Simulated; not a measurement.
# CH$_{12}$Si$_{4}$: geometry relaxation (part 1 of 2)

System: CH$_{12}$Si$_{4}$.
Method: RKS PBE0-D4/def2-TZVP.

Figures and captions count atoms from 1; the log counts them from 0 in places.

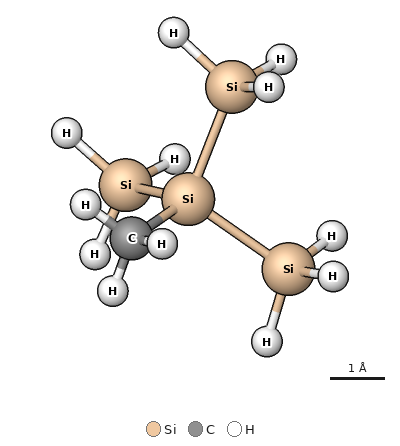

Figure 1. The structure as given in the input (ball-and-stick view, seen at a tilt). Bond lengths as drawn: C–H 1.09 Å, C–Si 1.88 Å, H–Si 1.49 to 1.50 Å and Si–Si 2.34 Å.

Input file
```yaml
crystal:
  periodic: [false, false, false]
  atoms:
    - {symbol: Si, position_ang: [-0.269915, 0.145269, -0.201231]}
    - {symbol: Si, position_ang: [2.047602, 0.420898, -0.029320]}
    - {symbol: Si, position_ang: [-1.091123, 2.180217, -1.014217]}
    - {symbol: Si, position_ang: [-1.083135, -0.146649, 1.973255]}
    - {symbol: C, position_ang: [-0.718378, -1.290645, -1.336562]}
    - {symbol: H, position_ang: [2.711210, 0.519547, -1.357102]}
    - {symbol: H, position_ang: [2.384179, 1.623981, 0.776483]}
    - {symbol: H, position_ang: [2.700861, -0.733191, 0.677084]}
    - {symbol: H, position_ang: [-2.576562, 2.143375, -1.109832]}
    - {symbol: H, position_ang: [-0.543042, 2.468019, -2.368899]}
    - {symbol: H, position_ang: [-0.700772, 3.288315, -0.101260]}
    - {symbol: H, position_ang: [-2.558460, -0.344910, 1.952651]}
    - {symbol: H, position_ang: [-0.451398, -1.324906, 2.625682]}
    - {symbol: H, position_ang: [-0.779402, 1.066360, 2.780577]}
    - {symbol: H, position_ang: [-1.803914, -1.384967, -1.412932]}
    - {symbol: H, position_ang: [-0.317554, -1.129521, -2.339596]}
    - {symbol: H, position_ang: [-0.314204, -2.225753, -0.944580]}
basis:
  gaussian: {orbitals: def2-TZVP}
hamiltonian: {xc: pbe0, dispersion: d4}
relax: {f_tol: 0.005, max_steps: 200}
```

Launch command:
```bash
dft run in.yaml --threads 4 --pin off --events-out ev --progress --plain --max-ram 66560MiB --backend cuda --devices 0, --max-vram 37GiB
```

Output
```
Functional definition: PBE0
  name "PBE0"
  cite "Adamo & Barone, J. Chem. Phys. 110, 6158 (1999) doi:10.1063/1.478522"
  cite "Perdew, Burke & Ernzerhof, Phys. Rev. Lett. 77, 3865 (1996) doi:10.1103/PhysRevLett.77.3865"
  parent pbe
  parameter a = 0.25
  parameter kappa = 0.804
  parameter beta = 0.06672455060314922
  exchange = (1 - a)*pbe_x(kappa = kappa, mu = beta*pi^2/3) + a*exact_x
  correlation = pbe_c(beta = beta)
1780 factors; their error is unknown
mean field evaluation 1: about -32724.4448 eV, gradient 4.7e1 eV
mean field evaluation 2: about -32722.2643 eV, gradient 5.2e1 eV
mean field evaluation 4: about -32729.6594 eV, gradient 2.2e0 eV
mean field evaluation 8: about -32729.6718 eV, gradient 6.0e-2 eV
mean field evaluation 16: about -32729.7996 eV, gradient 3.7e-5 eV
mean field -32729.79964537 eV, -1202.7979519123 hartree, gradient 3.7e-5 eV, S^2 0.000000; 0 other end points of the search recorded, 0 dependent functions left out
the calculation of the forces begins
reference -32729.79969247 eV, -1202.7979536431 hartree; 37, 37 occupied and 214, 214 virtual orbitals, 1780 factors
relax step   1: F+E_penalty+E_count = -32730.21798706 eV  Δ(F+E_penalty+E_count) = +0.000e0 eV  max|allowed force component| = 3.093e-1 eV/Å  Δτ_max = 0.0000 Å  (27 SCF iters, accepted)
these checks for a lower state are left out or cut short: starts, cluster_reference, orbital_swaps, neighbouring_geometries, increment
1780 factors; their error is unknown
mean field -32729.80854000 eV, -1202.7982787841 hartree, gradient 2.5e-5 eV, S^2 0.000000; 0 other end points of the search recorded, 0 dependent functions left out
the calculation of the forces begins
reference -32729.80858706 eV, -1202.7982805133 hartree; 37, 37 occupied and 214, 214 virtual orbitals, 1780 factors
relax step   2: F+E_penalty+E_count = -32730.22710082 eV  Δ(F+E_penalty+E_count) = -9.114e-3 eV  max|allowed force component| = 9.108e-2 eV/Å  Δτ_max = 0.0482 Å  (29 SCF iters, accepted)
these checks for a lower state are left out or cut short: starts, cluster_reference, orbital_swaps, neighbouring_geometries, increment
1780 factors; their error is unknown
mean field -32729.81220608 eV, -1202.7984135099 hartree, gradient 2.5e-5 eV, S^2 0.000000; 0 other end points of the search recorded, 0 dependent functions left out
the calculation of the forces begins
reference -32729.81225328 eV, -1202.7984152445 hartree; 37, 37 occupied and 214, 214 virtual orbitals, 1780 factors
relax step   3: F+E_penalty+E_count = -32730.23042418 eV  Δ(F+E_penalty+E_count) = -3.323e-3 eV  max|allowed force component| = 2.305e-2 eV/Å  Δτ_max = 0.0508 Å  (29 SCF iters, accepted)
these checks for a lower state are left out or cut short: starts, cluster_reference, orbital_swaps, neighbouring_geometries, increment
1780 factors; their error is unknown
mean field evaluation 32: about -32729.6856 eV, gradient 8.6e-1 eV
mean field -32729.81296770 eV, -1202.7984414989 hartree, gradient 2.5e-5 eV, S^2 0.000000; 0 other end points of the search recorded, 0 dependent functions left out
the calculation of the forces begins
reference -32729.81301493 eV, -1202.7984432345 hartree; 37, 37 occupied and 214, 214 virtual orbitals, 1780 factors
relax step   4: F+E_penalty+E_count = -32730.23090934 eV  Δ(F+E_penalty+E_count) = -4.852e-4 eV  max|allowed force component| = 4.958e-3 eV/Å  Δτ_max = 0.0268 Å  (29 SCF iters, accepted)
these checks for a lower state are left out or cut short: starts, cluster_reference, orbital_swaps, neighbouring_geometries, increment
1780 factors; their error is unknown
mean field -32729.81348186 eV, -1202.7984603941 hartree, gradient 2.5e-5 eV, S^2 0.000000; 0 other end points of the search recorded, 0 dependent functions left out
the calculation of the forces begins
reference -32729.81352911 eV, -1202.7984621303 hartree; 37, 37 occupied and 214, 214 virtual orbitals, 1780 factors
relax step   5: F+E_penalty+E_count = -32730.23118953 eV  Δ(F+E_penalty+E_count) = -2.802e-4 eV  max|allowed force component| = 1.255e-2 eV/Å  Δτ_max = 0.0413 Å  (29 SCF iters, accepted)
these checks for a lower state are left out or cut short: starts, cluster_reference, orbital_swaps, neighbouring_geometries, increment
1780 factors; their error is unknown
mean field -32729.81346217 eV, -1202.7984596705 hartree, gradient 2.4e-5 eV, S^2 0.000000; 0 other end points of the search recorded, 0 dependent functions left out
the calculation of the forces begins
reference -32729.81350941 eV, -1202.7984614063 hartree; 37, 37 occupied and 214, 214 virtual orbitals, 1780 factors
relax step   6: F+E_penalty+E_count = -32730.23126586 eV  Δ(F+E_penalty+E_count) = -7.633e-5 eV  max|allowed force component| = 9.798e-3 eV/Å  Δτ_max = 0.0119 Å  (29 SCF iters, accepted)
these checks for a lower state are left out or cut short: starts, cluster_reference, orbital_swaps, neighbouring_geometries, increment
1780 factors; their error is unknown
mean field -32729.81335088 eV, -1202.7984555807 hartree, gradient 2.5e-5 eV, S^2 0.000000; 0 other end points of the search recorded, 0 dependent functions left out
the calculation of the forces begins
reference -32729.81339808 eV, -1202.7984573152 hartree; 37, 37 occupied and 214, 214 virtual orbitals, 1780 factors
relax step   7: F+E_penalty+E_count = -32730.23132774 eV  Δ(F+E_penalty+E_count) = -6.188e-5 eV  max|allowed force component| = 9.588e-3 eV/Å  Δτ_max = 0.0224 Å  (29 SCF iters, accepted)
these checks for a lower state are left out or cut short: starts, cluster_reference, orbital_swaps, neighbouring_geometries, increment
1780 factors; their error is unknown
mean field evaluation 64: about -32729.8134 eV, gradient 2.5e-5 eV
mean field -32729.81337778 eV, -1202.7984565691 hartree, gradient 2.5e-5 eV, S^2 0.000000; 0 other end points of the search recorded, 0 dependent functions left out
the calculation of the forces begins
reference -32729.81342497 eV, -1202.7984583034 hartree; 37, 37 occupied and 214, 214 virtual orbitals, 1780 factors
relax step   8: F+E_penalty+E_count = -32730.23134155 eV  Δ(F+E_penalty+E_count) = -1.382e-5 eV  max|allowed force component| = 6.976e-3 eV/Å  Δτ_max = 0.0044 Å  (22 SCF iters, accepted)
these checks for a lower state are left out or cut short: starts, cluster_reference, orbital_swaps, neighbouring_geometries, increment
1780 factors; their error is unknown
mean field -32729.81341069 eV, -1202.7984577785 hartree, gradient 1.2e-5 eV, S^2 0.000000; 0 other end points of the search recorded, 0 dependent functions left out
the calculation of the forces begins
reference -32729.81345788 eV, -1202.7984595128 hartree; 37, 37 occupied and 214, 214 virtual orbitals, 1780 factors
relax step   9: F+E_penalty+E_count = -32730.23135343 eV  Δ(F+E_penalty+E_count) = -1.188e-5 eV  max|allowed force component| = 3.484e-4 eV/Å  Δτ_max = 0.0019 Å  (22 SCF iters, accepted)
```

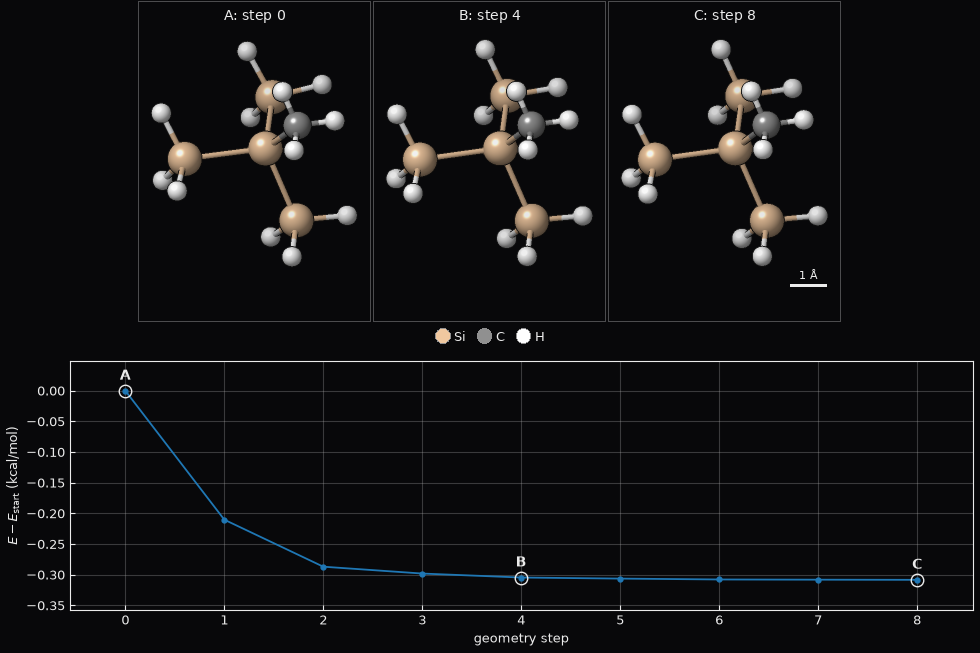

Figure 2. Frames of the relaxation (ball-and-stick view, seen at a tilt) above the curves, on which the letters mark them (the first geometry is step 0 here and step 1 in the log).

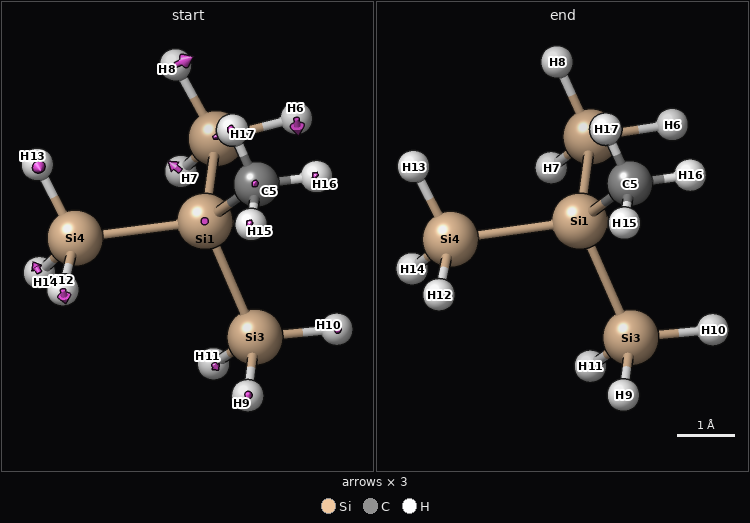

Figure 3. Before (left) and after (right) the relaxation, at one scale (ball-and-stick view, seen at a tilt). The pink arrows give the displacements, magnified 3 times. The atom that moves furthest after the best rigid fit is H8 (0.15 Å). By element the largest moves are H 0.15 Å, C 0.04 Å, Si 0.04 Å. Among the contacts that change: Si2–H8 1.503 → 1.490 Å, Si1–C5 1.885 → 1.889 Å. Among the angles that change: Si2–Si1–Si3 105.7° → 107.8°, H6–Si2–H8 106.1° → 108.1°. Over 8 geometry steps the energy falls by 0.31 kcal/mol. The largest force component goes from 0.31 to 0.00035 eV/Å. (Atoms are counted from 1 in the order of the input.)

```
1780 factors; their error is unknown
mean field -32729.81341069 eV, -1202.7984577785 hartree, gradient 1.1e-5 eV, S^2 0.000000; 1 other end points of the search recorded, 0 dependent functions left out
the calculation of the forces begins
reference -32729.81345788 eV, -1202.7984595128 hartree; 37, 37 occupied and 214, 214 virtual orbitals, 1780 factors
Total energy: -32730.23140062 eV, -1202.8138186251 hartree
Atom 0 at    -0.241047     0.170651    -0.190519 Å, force     0.000148    -0.000274    -0.000342 eV/Å
Atom 1 at     2.079483     0.410076    -0.022079 Å, force    -0.000303     0.000029     0.000024 eV/Å
Atom 2 at    -1.108705     2.172734    -1.032765 Å, force    -0.000068    -0.000255     0.000018 eV/Å
Atom 3 at    -1.090423    -0.126424     1.968382 Å, force    -0.000020     0.000058    -0.000111 eV/Å
Atom 4 at    -0.693918    -1.286614    -1.304370 Å, force    -0.000208    -0.000197    -0.000071 eV/Å
Atom 5 at     2.685481     0.647593    -1.361988 Å, force     0.000109     0.000090     0.000057 eV/Å
Atom 6 at     2.412129     1.564109     0.856555 Å, force    -0.000010    -0.000039     0.000044 eV/Å
Atom 7 at     2.698037    -0.815833     0.555425 Å, force    -0.000073    -0.000099     0.000040 eV/Å
Atom 8 at    -2.593912     2.107558    -1.127178 Å, force    -0.000019     0.000165     0.000031 eV/Å
Atom 9 at    -0.569839     2.452542    -2.393031 Å, force    -0.000021     0.000088     0.000007 eV/Å
Atom 10 at    -0.742748     3.304898    -0.139066 Å, force     0.000102     0.000057     0.000017 eV/Å
Atom 11 at    -2.575659    -0.237723     1.942191 Å, force     0.000039    -0.000019     0.000082 eV/Å
Atom 12 at    -0.543749    -1.366630     2.586475 Å, force     0.000157     0.000099    -0.000125 eV/Å
Atom 13 at    -0.719893     1.030806     2.827420 Å, force    -0.000029     0.000089     0.000050 eV/Å
Atom 14 at    -1.778397    -1.392286    -1.379203 Å, force     0.000197    -0.000079    -0.000002 eV/Å
Atom 15 at    -0.294390    -1.141857    -2.310495 Å, force    -0.000022     0.000086     0.000348 eV/Å
Atom 16 at    -0.286455    -2.218159    -0.905556 Å, force     0.000020     0.000201    -0.000069 eV/Å
Dipole moment:    -0.053706    -0.173094    -0.132140 e Å
```

Trajectory as extended XYZ (Å, eV, eV/Å), 9 frames, from step=1 to step=9
```
17
Properties=species:S:1:pos:R:3:forces:R:3 step=1 energy=-32730.21799
Si   -0.2699    0.1453   -0.2012    0.1153   0.1406   0.0263
Si    2.0476    0.4209   -0.0293    0.2682  -0.3093   0.2242
Si   -1.0911    2.1802   -1.0142   -0.0343  -0.0466   0.0110
Si   -1.0831   -0.1466    1.9733   -0.0040   0.0469  -0.0676
C    -0.7184   -1.2906   -1.3366   -0.0356   0.0168   0.0084
H     2.7112    0.5195   -1.3571   -0.0545   0.0787  -0.0658
H     2.3842    1.6240    0.7765   -0.0632   0.0992  -0.0499
H     2.7009   -0.7332    0.6771   -0.1649   0.0842  -0.0988
H    -2.5766    2.1434   -1.1098   -0.0161   0.0265  -0.0126
H    -0.5430    2.4680   -2.3689   -0.0013  -0.0003  -0.0028
H    -0.7008    3.2883   -0.1013   -0.0004  -0.0044   0.0018
H    -2.5585   -0.3449    1.9527   -0.0118  -0.0140   0.0251
H    -0.4514   -1.3249    2.6257   -0.0068  -0.0223   0.0144
H    -0.7794    1.0664    2.7806    0.0006  -0.0153   0.0058
H    -1.8039   -1.3850   -1.4129    0.0073  -0.0353  -0.0030
H    -0.3176   -1.1295   -2.3396    0.0114  -0.0153   0.0124
H    -0.3142   -2.2258   -0.9446   -0.0100  -0.0303  -0.0289
```

The PBE0-D4/def2-TZVP relaxation behind this (17 atoms in its input) needed 10 s of wall time on one NVIDIA H100 GPU, with 4 threads of AMD EPYC 7R13. The host and GPU were shared with other jobs. The program was a development build.
